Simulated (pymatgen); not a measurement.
# Sr₂CuCO₅ seen with X-rays and with neutrons

Sr₂CuCO₅ in the orthorhombic space group Pmm2, a = 3.705 Å, b = 7.583 Å and c = 4.351 Å (computed by DFT). Both patterns were computed from this one structure by kinematic theory, for Cu Kα₁ radiation (1.5406 Å) and neutrons of 2.0775 Å (nuclear scattering alone). The axis d doesn’t depend on the wavelength, so lines of the same planes stand at the same place.

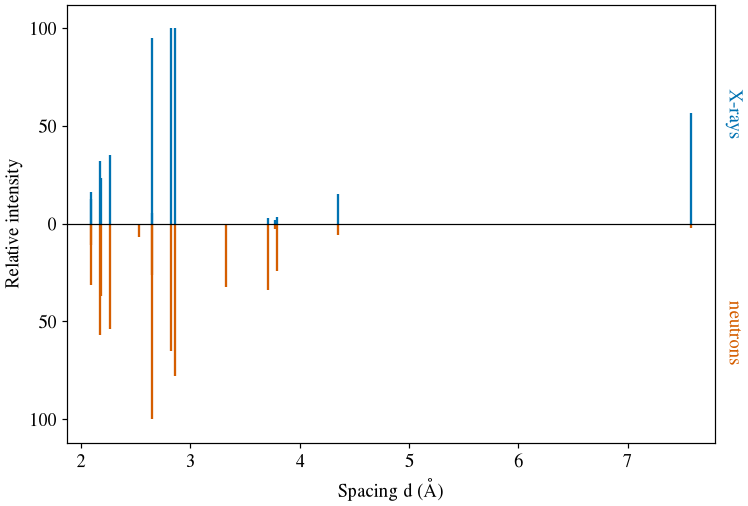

In the range that both cover, (021) (d = 2.858 Å) is the strongest line with X-rays and (120) (d = 2.650 Å) with neutrons. (100) goes from 3 % with X-rays to 34 % with neutrons. (010) goes from 57 % with X-rays to 2 % with neutrons. X-rays scatter from electrons, so Sr with 38 of them outweighs C with 6, and the atoms' scattering falls off towards small d. Neutrons scatter from nuclei, without such a fall-off, and with scattering lengths that have nothing to do with the number of electrons: 7.0 fm for Sr, 7.7 fm for Cu, 5.8 fm for O and 6.6 fm for C. The X-ray pattern was computed with the atoms at rest, the neutron pattern with B factors of 0.9 to 1.2 Å². Both patterns are scaled to their strongest line in the range shown; lines under about 1 % are missing. The run says nothing on whether this crystal structure is the stable one.

What the underlying runs cost (pymatgen, Sr2CuCO5), all on 1 thread of Arm Neoverse V1, shared host:

| run | wall time |
| --- | --- |
| X-ray powder pattern | 1.5 s |
| neutron powder pattern | 1.4 s |
